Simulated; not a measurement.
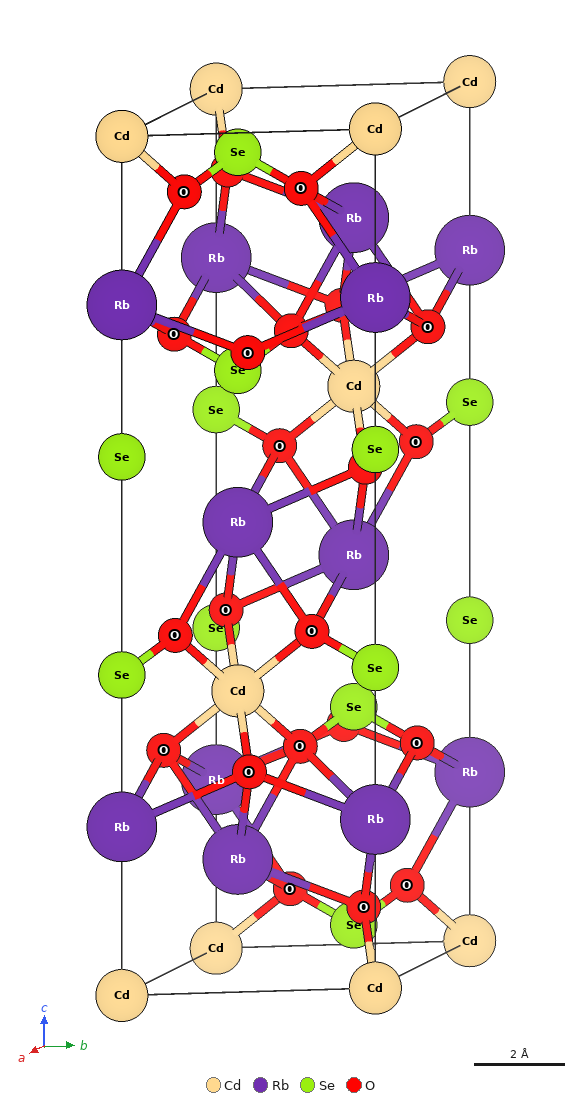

Ball-and-stick drawing of the structure, looking slightly off an axis. The conventional unit cell is outlined; an atom on or near a face, edge or corner is repeated at each equivalent position. Cell: a = 5.75 Å, b = 5.75 Å, c = 19.65 Å, α = 90.00°, β = 90.00°, γ = 120.00°.

Where the cell comes from: a measured structure from the Crystallography Open Database, scaled to 99.8 % of the listed volume. No relaxation was applied. It was the input of a calculation with the program.

> Describe the crystal.

The material is Rb2CdSe2O6. It belongs to space group R-3m (No. 166) and has a rhombohedral (trigonal R) lattice. The cell holds 33 atoms (6 Rb, 3 Cd, 6 Se, 18 O), Z = 3. By contacts within bonding range, the coordination numbers are Rb 9, Cd 6, Se 3 and O 5.

Results below were computed with DFT, PAW plane waves, PBE; the settings were wavefunction cutoff 420 eV, k-points about 0.26 Å⁻¹ apart, Fermi-Dirac smearing of 0.1 eV, no spin polarisation.

> Is it conducting or gapped at this level?

An insulator at this level, with a gap of 3.88 eV on the k-mesh.

> Estimate the Bader charges.

Rb +0.86 e; Cd +1.30 e; Se +1.93 e; O -1.15 e.

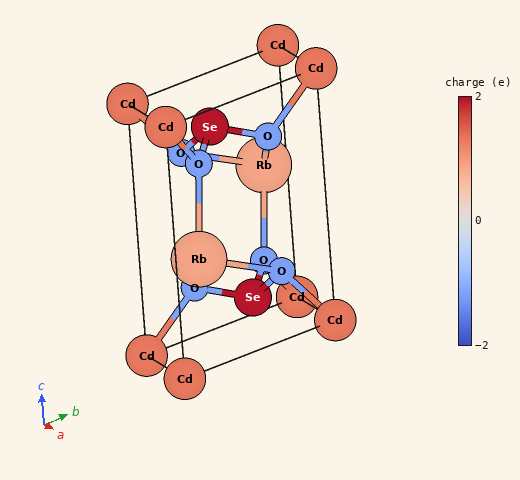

The atoms coloured by those charges. The run's cell of 11 atoms is drawn, so axes and origin can differ from the first picture.

> Do the forces and the stress vanish for this geometry?

No. The largest force is 1.37 eV/Å, on Se. The pressure is 5.4 GPa, so the cell would expand.

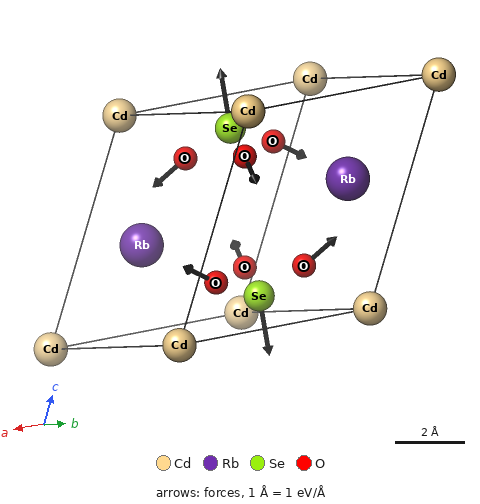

The forces as arrows. The run's cell of 11 atoms is drawn, so axes and origin can differ from the first picture.

The run behind this (11 atoms in its input) took 2.6 min of wall time on one thread of Intel Xeon Platinum 8175M (Skylake/Cascade Lake). The command was `dft run input.yaml --threads 1 --pin off --max-ram 2560MiB --backend cpu --events-out ev --progress --plain --runs-dir out`. The host was shared, and the program was a development build.
